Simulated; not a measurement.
# Migration path: V_H in BaH₂

An H vacancy in BaH₂ (Pnma), in a supercell of 96 atoms with charge +1. A path for an H atom between two relaxed sites was found by the nudged elastic band method with three images, the highest of which climbs to the saddle (PBEsol). Points are images; the line only guides the eye.

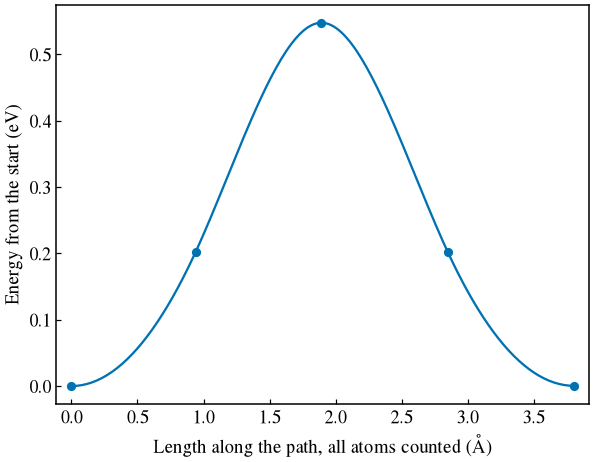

The barrier is 0.55 eV, the same both ways to within 0.01 eV. At the highest image the moving H atom is 2.42 Å from its nearest neighbour, a Ba atom, against 2.57 Å at the start. With an assumed attempt frequency of 10¹³ per second, that means about 2.5 × 10⁸ hops per second at 600 K. No image-charge correction is applied; it largely cancels along a path at fixed charge.

Values given without a source come from calculations.

Run time: 9.3 min on 4 threads of Arm Neoverse V1, shared host (nudged elastic band, PBEsol, Ba32H63, 95 atoms, charge +1, k-mesh 1×1×1, cutoff 420 eV).
